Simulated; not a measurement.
# CsGeBr3: energies, forces and stress near the listed structure, part 2 of 2

Aim: see how energy, forces, stress and gap of CsGeBr3 answer to moves of single atoms, random distortions, further strains and shifts, distortions that keep the symmetry, other functionals. Nothing is relaxed unless a step says so.

DFT PBE, scalar-relativistic, plane waves, PAW.

**6. A distortion of lower symmetry**

Against the listed cell: strain xx, yy, zz, yz, xz, xy = +3.1, +2.3, +3.7, +0.8, -1.1, +2.0 %; atoms moved by 0.25 Å root mean square, at most 0.30 Å.

input.yaml

```yaml
crystal:
  lattice:
    - [4.1015240602, 2.448756179, 3.4331091354]
    - [-4.0803586406, 2.2899848657, 3.5170197745]
    - [-0.1269172809, -4.6632040009, 3.4231582085]
  atoms:
    - { symbol: Cs, position: [0.0454121276, -0.0220408636, -0.0158489153] }
    - { symbol: Ge, position: [0.4922529741, 0.5018063372, 0.5082245655] }
    - { symbol: Br, position: [-0.006619976, 0.483834175, 0.4941103565] }
    - { symbol: Br, position: [0.4934032079, 0.5099880679, 0.0640331287] }
    - { symbol: Br, position: [0.4935526659, 0.0444132831, 0.4674818641] }
basis:
  ecutwfc: 420
kpoints:
  mp_grid: { grid: [6, 6, 6] }
hamiltonian:
  xc: pbe
scf:
  occupations: { method: gaussian, width: 0.02 }
output:
  forces: true
  stress: true
  eigenvalues: true
```

The log of the run (excerpt; [...] marks lines left out):

```text
Warning: RAYON_NUM_THREADS=1 ignored (pool sized by the plan → 1); use --threads N
[...]
Pseudopotentials: kind: paw
Pseudopotential: Cs, paw, valence charge 9, recommended cutoff 420 eV (normal), Cs.paw
Pseudopotential: Ge, paw, valence charge 14, recommended cutoff 420 eV (normal), Ge.paw
Pseudopotential: Br, paw, valence charge 7, recommended cutoff 420 eV (normal), Br.paw
Functional definition: PBE
[...]
Crystal: 5 atoms, lattice volume = 198.851 Å³
Basis set: ecut = 420 eV, 3887 PW (Γ), exchange–correlation on 80×80×80 points (8 copies of the dense FFT grid, shifted against one another)
Bands: 27, of which v1, the nominal top of the filled ones, is band 22 counted from 1 (21 counted from 0)
Symmetry: 1 space group operations
Space group: P1 (ITA 1), of the structure as read, at distance tolerance 5.8e-5 Å
k-points: 112 of 216 (time reversal used)
[...]
SCF iter   1: F=—  HF=-18320.714094 eV  |F-HF|=—  |Δ(HF+E_count)|=         —  Δρ=8.63e-4  dr2=3.16e-3  ethr=1.77e-3  ⟨swp⟩=8.4  Hψ=15203  notcnv=0
[...]
SCF iter   6: F=-18320.713035 eV  HF=-18320.713035 eV  |F-HF|=2.88e-8  |Δ(HF+E_count)|=   4.01e-8  Δρ=3.96e-6  dr2=3.62e-8  ethr=2.27e-10  ⟨swp⟩=6.5  Hψ=14199  notcnv=0
[...]
SCF converged after 6 iterations
Free energy (F): -18320.713035 eV
[...]
E sigma→0 (E₀):  -18320.713035 eV
Fermi energy:    3.093140 eV
[...]
--- Forces (eV/Å), atoms counted from 1 ---
  atom   1  Cs    -0.09958927    -0.02585320    -0.01385764
  atom   2  Ge     0.37720519     0.22600615    -0.58959533
  atom   3  Br    -0.09540982    -0.08570417     0.19244219
  atom   4  Br    -0.17914995     0.16441713     0.13771932
  atom   5  Br    -0.00304417    -0.27884418     0.27324769
[...]
--- Stress (GPa, compression-positive) ---
       -0.969163      -0.613616       0.147557
       -0.613616      -0.434221      -0.271789
        0.147557      -0.271789      -1.736224
  P = ⅓ Tr σ = -1.0465 GPa (-10.465 kbar)
--- Band table (eV; the first three rows and the last of 112) ---
[... band rows left out ...]
[...]
```

Wall time 42 s (1 thread of an Arm CPU, shared host); peak memory 0.69 GiB.

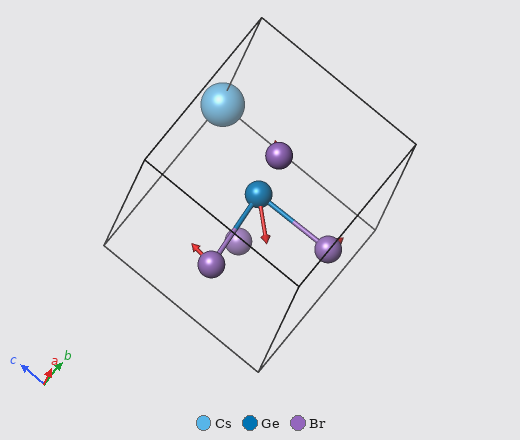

The distorted cell with the forces as red arrows; the longest stands for 0.74 eV/Å.

**7. A distortion that keeps the symmetry**

What differs from the listed cell: strain xx, yy, zz, yz, xz, xy = +2.1, +2.1, -6.9, +0.0, +0.0, +0.0 %; atoms moved by 0.06 Å root mean square, at most 0.07 Å.

input.yaml

```yaml
crystal:
  lattice:
    - [4.0514469862, 2.3391040081, 3.1038554815]
    - [-4.0514469862, 2.3391040081, 3.1038554815]
    - [0.0, -4.6782080162, 3.1038554815]
  atoms:
    - { symbol: Cs, position: [0.0067106888, 0.0067106888, 0.0067106888] }
    - { symbol: Ge, position: [0.4750853138, 0.4750853138, 0.4750853138] }
    - { symbol: Br, position: [0.0375694598, 0.4993172689, 0.4993172689] }
    - { symbol: Br, position: [0.4993172689, 0.4993172689, 0.0375694598] }
    - { symbol: Br, position: [0.4993172689, 0.0375694598, 0.4993172689] }
basis:
  ecutwfc: 420
kpoints:
  mp_grid: { grid: [6, 6, 6] }
hamiltonian:
  xc: pbe
scf:
  occupations: { method: gaussian, width: 0.02 }
output:
  forces: true
  stress: true
  eigenvalues: true
```

The log of the run (excerpt; [...] marks lines left out):

```text
Warning: RAYON_NUM_THREADS=1 ignored (pool sized by the plan → 1); use --threads N
[...]
[... 5 set-up lines as earlier in the session ...]
[...]
Crystal: 5 atoms, lattice volume = 176.487 Å³
Basis set: ecut = 420 eV, 3473 PW (Γ), exchange–correlation on 80×80×80 points (8 copies of the dense FFT grid, shifted against one another)
Bands: 27, of which v1, the nominal top of the filled ones, is band 22 counted from 1 (21 counted from 0)
[... 1 set-up line as earlier in the session ...]
Space group: R3m (ITA 160), of the structure as read, at distance tolerance 5.6e-5 Å
k-points: 32 of 216 (time reversal used)
[...]
SCF iter   1: F=—  HF=-18320.819218 eV  |F-HF|=—  |Δ(HF+E_count)|=         —  Δρ=9.88e-4  dr2=2.76e-3  ethr=1.77e-3  ⟨swp⟩=8.4  Hψ=4494  notcnv=0
[...]
SCF iter   6: F=-18320.818434 eV  HF=-18320.818434 eV  |F-HF|=7.31e-8  |Δ(HF+E_count)|=   1.34e-6  Δρ=3.94e-6  dr2=4.31e-8  ethr=2.27e-10  ⟨swp⟩=4.4  Hψ=3875  notcnv=0
[...]
SCF converged after 6 iterations
Free energy (F): -18320.818434 eV
[...]
E sigma→0 (E₀):  -18320.818434 eV
Fermi energy:    5.079140 eV
[...]
--- Forces (eV/Å), atoms counted from 1 ---
  atom   1  Cs    -0.00000000     0.00000000    -0.08019863
  atom   2  Ge     0.00000000    -0.00000000     0.98394039
  atom   3  Br    -0.39239936    -0.22655187    -0.30121982
  atom   4  Br     0.00000000     0.45310375    -0.30121982
  atom   5  Br     0.39239936    -0.22655187    -0.30121982
[...]
--- Stress (GPa, compression-positive) ---
        2.085659       0.000000       0.000000
        0.000000       2.085659      -0.000000
       -0.000000      -0.000000       2.848704
  P = ⅓ Tr σ = 2.3400 GPa (23.400 kbar)
--- Band table (eV; the first three rows and the last of 32) ---
[... band rows left out ...]
[...]
```

Run time: 11 s. Hardware: 1 thread of an Arm CPU, shared host; peak memory 0.43 GiB.

**8. A change within the space group**

The change: strain xx, yy, zz, yz, xz, xy = -3.5, -3.5, +5.5, +0.0, +0.0, +0.0 %; atoms moved by 0.06 Å root mean square, at most 0.07 Å.

input.yaml

```yaml
crystal:
  lattice:
    - [3.8296831544, 2.2110686001, 3.5178251612]
    - [-3.8296831544, 2.2110686001, 3.5178251612]
    - [0.0, -4.4221372002, 3.5178251612]
  atoms:
    - { symbol: Cs, position: [0.0085566553, 0.0085566553, 0.0085566553] }
    - { symbol: Ge, position: [0.4696709231, 0.4696709231, 0.4696709231] }
    - { symbol: Br, position: [0.0358642423, 0.5019540896, 0.5019540896] }
    - { symbol: Br, position: [0.5019540896, 0.5019540896, 0.0358642423] }
    - { symbol: Br, position: [0.5019540896, 0.0358642423, 0.5019540896] }
basis:
  ecutwfc: 420
kpoints:
  mp_grid: { grid: [6, 6, 6] }
hamiltonian:
  xc: pbe
scf:
  occupations: { method: gaussian, width: 0.02 }
output:
  forces: true
  stress: true
  eigenvalues: true
```

The log of the run (excerpt; [...] marks lines left out):

```text
Warning: RAYON_NUM_THREADS=1 ignored (pool sized by the plan → 1); use --threads N
[...]
[... 5 set-up lines as earlier in the session ...]
[...]
Crystal: 5 atoms, lattice volume = 178.727 Å³
Basis set: ecut = 420 eV, 3515 PW (Γ), exchange–correlation on 80×80×80 points (8 copies of the dense FFT grid, shifted against one another)
Bands: 27, of which v1, the nominal top of the filled ones, is band 22 counted from 1 (21 counted from 0)
[... 2 set-up lines as earlier in the session ...]
k-points: 32 of 216 (time reversal used)
[...]
SCF iter   1: F=—  HF=-18320.766328 eV  |F-HF|=—  |Δ(HF+E_count)|=         —  Δρ=7.71e-4  dr2=1.39e-3  ethr=1.77e-3  ⟨swp⟩=7.9  Hψ=4623  notcnv=0
[...]
SCF iter   6: F=-18320.767060 eV  HF=-18320.767060 eV  |F-HF|=4.55e-8  |Δ(HF+E_count)|=   1.03e-6  Δρ=3.76e-6  dr2=4.75e-8  ethr=2.27e-10  ⟨swp⟩=8.5  Hψ=4502  notcnv=0
[...]
SCF converged after 6 iterations
Free energy (F): -18320.767060 eV
[...]
E sigma→0 (E₀):  -18320.767060 eV
Fermi energy:    5.170848 eV
[...]
--- Forces (eV/Å), atoms counted from 1 ---
  atom   1  Cs     0.00000000    -0.00000000    -0.03508339
  atom   2  Ge     0.00000000     0.00000000     1.06324741
  atom   3  Br    -0.69913116    -0.40364357    -0.34271893
  atom   4  Br     0.00000000     0.80728713    -0.34271893
  atom   5  Br     0.69913116    -0.40364357    -0.34271893
[...]
--- Stress (GPa, compression-positive) ---
        3.352617       0.000000       0.000000
        0.000000       3.352617       0.000000
        0.000000       0.000000       1.782379
  P = ⅓ Tr σ = 2.8292 GPa (28.292 kbar)
--- Band table (eV; the first three rows and the last of 32) ---
[... band rows left out ...]
[...]
```

Run time: 12 s. Hardware: 1 thread of an Arm CPU, shared host; peak memory 0.43 GiB.

**9. All points side by side**

What follows sums up all 2 parts.

| step | case | energy (meV/atom) | pressure (GPa) | largest force (eV/Å) | gap on the mesh (eV) |
| --- | --- | --- | --- | --- | --- |
|  | listed cell, run earlier | 0 | 0.9 | 0.22 | 1.21 |
| 2 | functional and cell changed: PBEsol | n/a | -2.5 | 0.61 | 1.56 |
| 3 | a random distortion, cell strained | +42.2 | 3.2 | 0.63 | 0.81 |
| 4 | a single atom displaced | +0.8 | 0.6 | 0.18 | 1.15 |
| 5 | a distortion of lower symmetry | +19.0 | 0.0 | 0.42 | 1.53 |
| 6 | a distortion of lower symmetry | +50.5 | -1.0 | 0.74 | 1.69 |
| 7 | a distortion that keeps the symmetry | +29.4 | 2.3 | 0.98 | 1.20 |
| 8 | a change within the space group | +39.7 | 2.8 | 1.06 | 1.57 |

Energies are counted from the listed cell, with the smearing taken to zero. Other atoms or functionals have another zero of energy (n/a). 

**Reading.** The listed cell carries 0.9 GPa and forces up to 0.22 eV/Å at this level, so it is not this functional's equilibrium. The lowest comparable point ties with the listed cell within 3 meV/atom. The costliest is step 6, at 51 meV/atom. Among the distorted cells of the listed formula and level the largest force, 1.06 eV/Å, acts on Ge2 in step 8. Among the distorted cells of the listed formula and level the gap runs from 0.81 eV to 1.69 eV.

These are semilocal Kohn-Sham gaps, which aren't the measured quantity. Such gaps usually fall short of the measured ones.
